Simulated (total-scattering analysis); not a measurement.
# Thermal motion in the cubic perovskite solid solution Sr(Ti₀.₆₁,Zr₀.₃₉)O₃

320 atoms of the cubic perovskite solid solution Sr(Ti₀.₆₁,Zr₀.₃₉)O₃ were heated step by step at zero pressure. The method: classical molecular dynamics, Morse and Coulomb pair potential with partial charges (Pedone, Malavasi, Menziani, Cormack and Segre, J. Phys. Chem. B 110, 11780 (2006)). On the left stands the X-ray G(r) at three temperatures, each an average over 5.2 ps, on the right the mean square displacement along one direction. The runs at 1840 and 3270 K are left out, neither a sound crystal nor a full liquid.

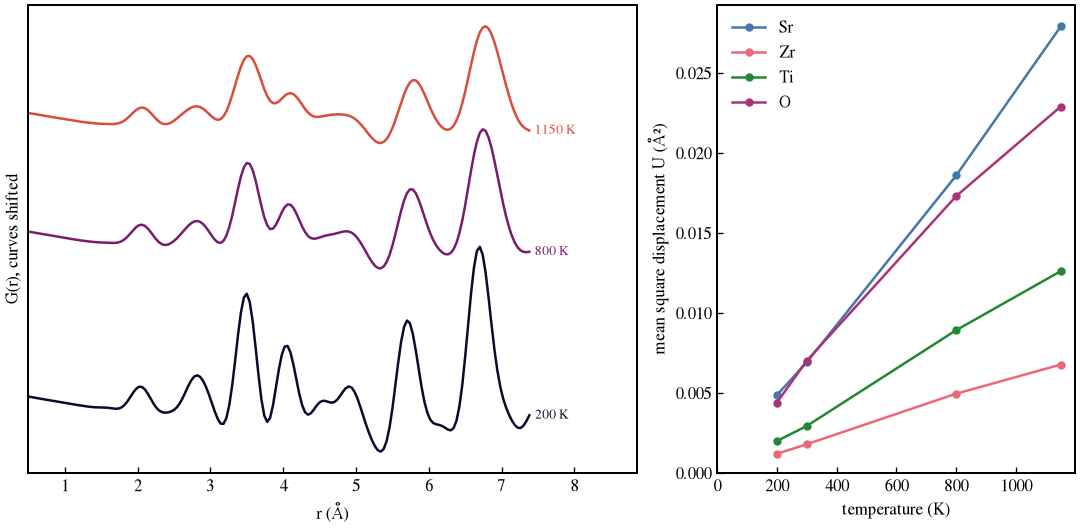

The peaks of G(r) are the distances between atoms; small ripples between them can come from the limited range of Q. Heating makes them wider and lower, since every atom swings further: U of O grows from 0.0044 Å² at 200 K to 0.023 Å² at 1150 K. Over that range T rises 5.8-fold and U between 5.2-fold (O) and 6.3-fold (Ti), in proportion, as for harmonic springs. The motion is classical, so U goes to zero with the temperature; real atoms keep their zero-point motion. None of the runs shown melted in its few picoseconds. A small perfect crystal without a surface can be heated well beyond its melting point before it melts.

Values given without a source come from calculations.

Run time: 76 s on 1 thread of Arm Neoverse V2, shared host (LAMMPS, dynamics of 58500 steps in all, Sr64Zr25Ti39O192, 320 atoms).
